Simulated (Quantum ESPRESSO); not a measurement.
# Counting the atoms in a cell of NaHO

NaHO (space group Cmcm, No. 63); a = 3.422 Å, b = 11.161 Å and c = 3.409 Å. The picture shows the structure after relaxing cell and atoms with vdW-DF2 in Quantum ESPRESSO.

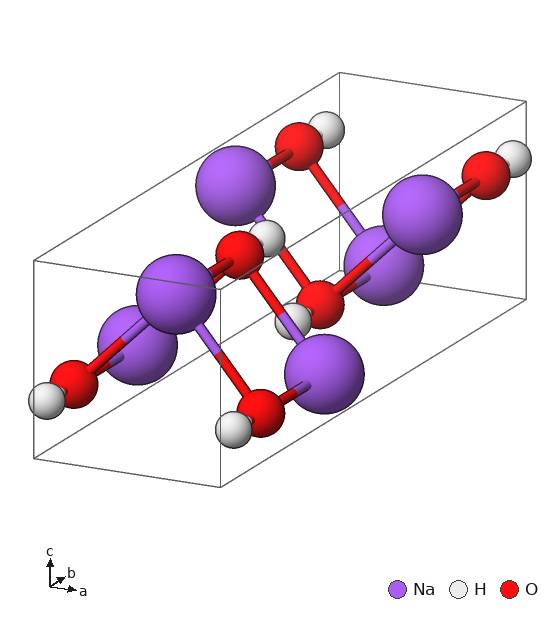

An atom on a face belongs half to this cell, one on an edge a quarter and one at a corner an eighth, since the neighbouring cells share it. That gives:

| element | place | drawn | share of each | atoms |
| --- | --- | --- | --- | --- |
| Na | on a face | 4 | 1/2 | 2 |
| Na | inside | 2 | 1 | 2 |
| H | on a face | 4 | 1/2 | 2 |
| H | inside | 2 | 1 | 2 |
| O | on a face | 4 | 1/2 | 2 |
| O | inside | 2 | 1 | 2 |

So the cell holds 4 Na, 4 H and 4 O, which is four formula units of NaHO.

Its volume is 130.18 Å³ and the atoms in it weigh 159.99 u, so the density is 159.99 × 1.6605 / 130.18 = 2.04 g/cm³.

Run time: 3.4 min on 4 MPI ranks of Arm Neoverse V1, shared host (Quantum ESPRESSO's pw.x, cell relaxation, rev-vdW-DF2, NaHO, 6 atoms, k-mesh 6×6×6, cutoff 612.3 eV).

[This study's Quantum ESPRESSO runs used version 7.5.]
